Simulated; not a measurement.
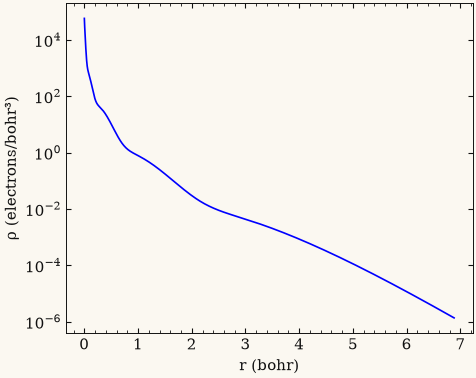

System: the niobium ion Nb⁴⁺, configuration [Kr] 5p1 (5p1/2: 1). All numbers are computed, not measured: Dirac Kohn-Sham, PBE, spin-unpolarised, spherical densities, finite nucleus (the in-house radial solver).

The plot shows the electron density ρ(r) on a logarithmic scale.

**What does the plot show?**

The density falls from 59000 electrons/bohr³ at the inner end (r = 0.0012 bohr) to 0.001 at r = 3.92 bohr, a common measure of the size of an atom or ion. The highest occupied orbital, 5p1/2 (⟨r⟩ = 2.86 bohr, −31.1 eV), is also the most diffuse and sets the fall-off far out: over the last part drawn ln ρ falls by 2.4 per bohr, against 2√(−2ε) = 3.0 for the pure exponential. The steps in the slope mark the shells; the radial density has its minima at 0.051 and 0.23 bohr.

The run behind this took 0.16 s on one thread (processor not recorded).
